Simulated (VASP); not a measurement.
Run report: PbS, single-point calculation

PbS (2 atoms in the cell), computed with Kohn-Sham DFT of a periodic cell, PBE, VASP PAW PBE potentials, minimal, no spin polarisation (VASP 6.6.1).

The structure derives from a Materials Project entry. It belongs to a series of runs on one base structure; here: grid = ENCUT=200 k=2x2x2 ISMEAR=0 SIGMA=0.05 PREC=Accurate EDIFF=1e-06 LREAL=False ADDGRID=False LASPH=True.

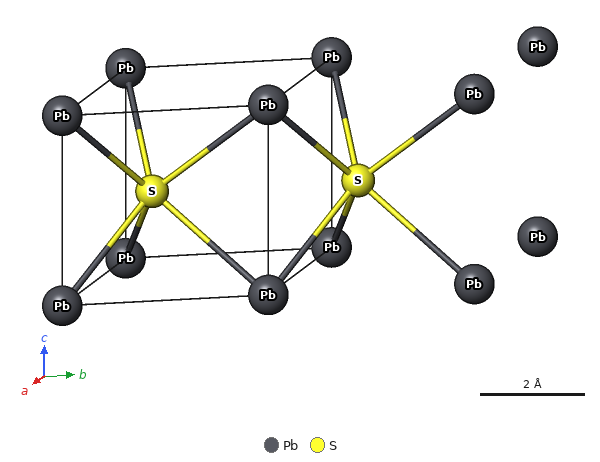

Figure 1. The structure (ball-and-stick view of the cell of the calculation, repeated 1 × 2 × 1, seen slightly off an axis). Near neighbours in the crystal (not all of them lie inside the picture): Pb has 6 S at 3.03 Å; S has 6 Pb at 3.03 Å.

## INCAR
```
SYSTEM = PbS
PREC = Accurate
ENCUT = 200
EDIFF = 1E-6
ISMEAR = 0
SIGMA = 0.05
LREAL = .FALSE.
LASPH = .TRUE.
NELM = 100
ALGO = Normal
ISIF = 2
LWAVE = .FALSE.
LCHARG = .FALSE.
GGA = PE
NBANDS = 12
ADDGRID = .FALSE.
```

## KPOINTS
```
Automatic mesh
0
G
  2 2 2
  0 0 0
```

## POSCAR
```
PbS
1.0
    4.0896976867      0.0000000000      0.0000000000
   -2.0448488433      3.5417820905      0.0000000000
    0.0000000000      0.0000000000      3.7881670000
Pb S
1 1
Direct
    0.0000000000      0.0000000000      0.0000000000
    0.6666666667      0.3333333333      0.5000000000
```

Machine: 1 thread of Intel Xeon (Granite Rapids), 192 GiB of memory available, shared host.

Run as:
```bash
cat potpaw_PBE.64/Pb/POTCAR potpaw_PBE.64/S/POTCAR > POTCAR
mpirun -np 1 vasp_std > vasp.out
```

## OSZICAR
```
N       E                     dE             d eps       ncg     rms          rms(c)
DAV:   1     0.146471096754E+02    0.14647E+02   -0.23077E+03   104   0.301E+02
DAV:   2    -0.770615121044E+01   -0.22353E+02   -0.21137E+02   124   0.770E+01
DAV:   3    -0.903359296274E+01   -0.13274E+01   -0.13244E+01   116   0.180E+01
DAV:   4    -0.904327334222E+01   -0.96804E-02   -0.96769E-02   116   0.187E+00
DAV:   5    -0.904336105632E+01   -0.87714E-04   -0.87711E-04   116   0.175E-01    0.927E+00
DAV:   6    -0.831583518895E+01    0.72753E+00   -0.18178E+00   112   0.534E+00    0.609E+00
DAV:   7    -0.828737482579E+01    0.28460E-01   -0.34541E-01   124   0.232E+00    0.363E+00
DAV:   8    -0.828668032064E+01    0.69451E-03   -0.32952E-02   116   0.920E-01    0.594E-01
DAV:   9    -0.828662548330E+01    0.54837E-04   -0.27974E-03   112   0.225E-01    0.368E-01
DAV:  10    -0.828672462972E+01   -0.99146E-04   -0.38657E-04   112   0.111E-01    0.546E-02
DAV:  11    -0.828673318230E+01   -0.85526E-05   -0.47105E-05   116   0.412E-02    0.420E-02
DAV:  12    -0.828673465612E+01   -0.14738E-05   -0.23089E-06   116   0.757E-03    0.105E-02
DAV:  13    -0.828673545426E+01   -0.79814E-06   -0.10170E-06   100   0.562E-03
   1 F= -.82867355E+01 E0= -.82867355E+01  d E =-.258682E-14
```

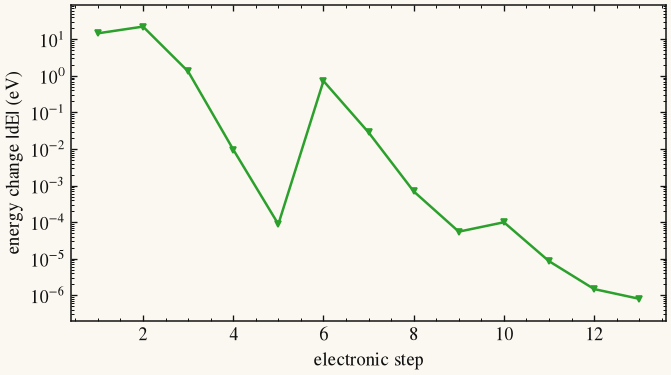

Figure 2. Convergence of the self-consistent field: energy change |dE| against the electronic step. It takes 13 electronic steps. The density is held fixed in the first few steps, and dE rises again when its update begins.

## Parts of OUTCAR
```
SYSTEM = PbS
   PREC = Accurate
   ENCUT = 200
   EDIFF = 1E-6
   ISMEAR = 0
   LREAL = .FALSE.
   LASPH = .TRUE.
   NELM = 100
   ISIF = 2
   GGA = PE

 Found      4 irreducible k-points:

 Following reciprocal coordinates:
            Coordinates               Weight
  0.000000  0.000000  0.000000      1.000000
  0.500000  0.000000  0.000000      3.000000
  0.000000  0.000000  0.500000      1.000000
  0.500000  0.000000  0.500000      3.000000
   k-points           NKPTS =      4   k-points in BZ     NKDIM =      4   number of bands    NBANDS=     12
   number of dos      NEDOS =    301   number of ions     NIONS =      2
   total plane-waves  NPLWV =   7200
   dimension x,y,z NGX =    20 NGY =   20 NGZ =   18
   dimension x,y,z NGXF=    40 NGYF=   40 NGZF=   36
   ions per type =               1   1
   NGX,Y,Z   is equivalent  to a cutoff of   8.13,  8.13,  7.90 a.u.
   NGXF,Y,Z  is equivalent  to a cutoff of  16.26, 16.26, 15.80 a.u.
 SYSTEM =  PbS
   PREC   = accura    normal or accurate (medium, high low for compatibility)
   ISTART =      0    job   : 0-new  1-cont  2-samecut
   ICHARG =      2    charge: 1-file 2-atom 10-const
   ISPIN  =      1    spin polarized calculation?
   LNONCOLLINEAR =      F non collinear calculations
   LSORBIT =      F    spin-orbit coupling
   LASPH  =      T    aspherical Exc in radial PAW
   ENCUT  =  200.0 eV  14.70 Ry    3.83 a.u.   4.72  4.72  4.37*2*pi/ulx,y,z
   NELM   =    100;   NELMIN=  2; NELMDL= -5     # of ELM steps
   EDIFF  = 0.1E-05   stopping-criterion for ELM
   LREAL  =      F    real-space projection
   EDIFFG = 0.1E-04   stopping-criterion for IOM
   NSW    =      0    number of steps for IOM
   IBRION =     -1    ionic relax: 0-MD 1-quasi-New 2-CG
   NFREE  =      0    steps in history (QN), initial steepest desc. (CG)
   ISIF   =      2    stress and relaxation
   ISYM   =      2    0-nonsym 1-usesym 2-fastsym
   POTIM  = 0.5000    time-step for ionic-motion
   TEBEG  =    0.0;   TEEND  =   0.0 temperature during run
   PSTRESS=    0.0 pullay stress
   NELECT =      10.0000    total number of electrons
   NUPDOWN=      -1.0000    fix difference up-down
   EMIN   =  10.00;   EMAX   =-10.00  energy-range for DOS
   EFERMI =   0.00;   METHOD = LEGACY
   ISMEAR =     0;   SIGMA  =   0.05  broadening in eV -4-tet -1-fermi 0-gaus
   EFERMI_NEDOS =   21; number of points for ismear=-14 and -15
   IALGO  =     38    algorithm
   IMIX   =      4    mixing-type and parameters
     AMIX     =   0.40;   BMIX     =  1.00
     AMIX_MAG =   1.60;   BMIX_MAG =  1.00
  volume/ion in A,a.u.               =      27.44       185.14
  Fermi-wavevector in a.u.,A,eV,Ry     =   0.928170  1.753987 11.721408  0.861499
  Thomas-Fermi vector in A             =   2.054318
   LORBIT       =      0    0 simple, 1 ext, 2 COOP (PROOUT), +10 PAW based schemes
   GGA     = PE    functional components
   LHFCALC =     F    Hartree Fock is set to
   AEXX    =    0.0000 exact exchange contribution
   IVDW    =     0    specifies the selected vdW correction
   LEPSILON=     F    determine dielectric tensor
   LRPA    =     F    only Hartree local field effects (RPA)
 non-spin polarized calculation
 Gauss-broadening in eV      SIGMA  =   0.05
  energy-cutoff  :      200.00
  volume of cell :       54.87
 maximum number of plane-waves:       357
 NGX is ok and might be reduce to    20
   NGX =  9   NGY =  9   NGZ =  9

 number of electron      10.0000000 magnetization

 number of electron       9.9999991 magnetization

 Free energy of the ion-electron system (eV)
  ---------------------------------------------------
  ext. energy  EPLUGINS =         0.00000000
  ---------------------------------------------------
  free energy    TOTEN  =        -8.28673545 eV

  energy without entropy =       -8.28673545  energy(sigma->0) =       -8.28673545

 E-fermi :   4.3373     XC(G=0):  -9.3513     alpha+bet : -9.2450

 val. band max:        4.0730240093   @ k =   0.0000   0.0000   0.5000
 cond. band min:       4.7511006526   @ k =   0.0000   0.0000   0.5000
 fundamental gap:      0.6780766433
 Fermi energy:         4.3373193361

 k-point     1 :       0.0000    0.0000    0.0000
  band No.  band energies     occupation
      1      -9.1535      2.00000
      2      -2.5889      2.00000
      3       1.9013      2.00000
      4       2.3605      2.00000
      5       2.3605      2.00000
      6       7.3516      0.00000
      7       7.3516      0.00000
      8       9.2659      0.00000
      9      10.3800      0.00000
     10      10.8595      0.00000
     11      14.8683      0.00000
     12      14.8683      0.00000

 k-point     2 :       0.5000    0.0000    0.0000
  band No.  band energies     occupation
      1      -8.0442      2.00000
      2      -4.6385      2.00000
      3       1.3186      2.00000
      4       2.1481      2.00000
      5       2.9258      2.00000
      6       5.8780      0.00000
      7       7.7788      0.00000
      8       9.1823      0.00000
      9       9.3654      0.00000
     10      14.8056      0.00000
     11      14.8255      0.00000
     12      14.9693      0.00000

 k-point     3 :       0.0000    0.0000    0.5000
  band No.  band energies     occupation
      1      -7.9833      2.00000
      2      -5.1475      2.00000
      3       2.9780      2.00000
      4       2.9780      2.00000
      5       4.0730      2.00000
      6       4.7511      0.00000
      7       7.7168      0.00000
      8       7.7168      0.00000
      9      12.1417      0.00000
     10      12.1417      0.00000
     11      12.5570      0.00000
     12      12.5570      0.00000

 k-point     4 :       0.5000    0.0000    0.5000
  band No.  band energies     occupation
      1      -7.4305      2.00000
      2      -3.6052      2.00000
      3      -0.1028      2.00000
      4      -0.0381      2.00000
      5       2.6309      2.00000
      6       6.0045      0.00000
      7       6.6976      0.00000
      8       6.7343      0.00000
      9      12.2502      0.00000
     10      14.4252      0.00000
     11      16.7619      0.00000
     12      17.2237      0.00000

------------------------ aborting loop because EDIFF is reached ----------------------------------------

  FORCE on cell =-STRESS in cart. coord.  units (eV):
  Direction    XX          YY          ZZ          XY          YZ          ZX
  --------------------------------------------------------------------------------------
  -------------------------------------------------------------------------------------
  Total       -0.5552647     -0.5552647     -1.3534664     -0.0000000     -0.0000000     -0.0000000
  in kB      -16.2131912    -16.2131912    -39.5199068     -0.0000000     -0.0000000     -0.0000000
  external PRESSURE =     -23.9820964 kB  Pullay stress =       0.0000000 kB

 VOLUME and BASIS-vectors are now :
 -----------------------------------------------------------------------------
  energy-cutoff  :      200.00
  volume of cell :       54.87
      direct lattice vectors                 reciprocal lattice vectors
     4.089697687  0.000000000  0.000000000     0.244516851  0.141171870  0.000000000
    -2.044848843  3.541782090  0.000000000     0.000000000  0.282343740  0.000000000
     0.000000000  0.000000000  3.788167000     0.000000000  0.000000000  0.263979914

 POSITION                                       TOTAL-FORCE (eV/Angst)
 -----------------------------------------------------------------------------------
      0.00000      0.00000      0.00000        -0.000000      0.000000      0.000000
      2.04485      1.18059      1.89408         0.000000     -0.000000      0.000000
 -----------------------------------------------------------------------------------
    total drift:                               -0.000001      0.000001      0.000000

  FREE ENERGIE OF THE ION-ELECTRON SYSTEM (eV)
  ---------------------------------------------------
  free  energy   TOTEN  =        -8.2867354543 eV

  energy  without entropy=       -8.2867354543  energy(sigma->0) =       -8.28673545
```

## CONTCAR
```
PbS
   1.00000000000000
     4.0896976867000001    0.0000000000000000    0.0000000000000000
    -2.0448488433000001    3.5417820904999999    0.0000000000000000
     0.0000000000000000    0.0000000000000000    3.7881670000000001
  Pb              S
     1     1
Direct
     0.0000000000000000    0.0000000000000000    0.0000000000000000
     0.6666666667000030    0.3333333332999970    0.5000000000000000

  0.00000000E+00  0.00000000E+00  0.00000000E+00
  0.00000000E+00  0.00000000E+00  0.00000000E+00
```

## Summary

| quantity | value |
| --- | --- |
| outcome | converged |
| space group (tolerance 0.01 Å) | P-6m2 (187) |
| electrons treated | 10 |
| free energy | −8.2867 eV |
| Fermi energy | 4.337 eV |
| gap on the k-point mesh | 0.68 eV |
| pressure | −2.40 GPa |
| largest force (length of the vector) | under 0.001 eV/Å |
| wall time | 1.9 s |
| peak memory | 0.12 GiB |

## Notes

Settings chosen away from the usual ones: grid = ENCUT=200 k=2x2x2 ISMEAR=0 SIGMA=0.05 PREC=Accurate EDIFF=1e-06 LREAL=False ADDGRID=False LASPH=True. The settings depart from the standard set-up of this series, which can bear on the numbers. Spin–orbit coupling is left out, which matters for Pb.
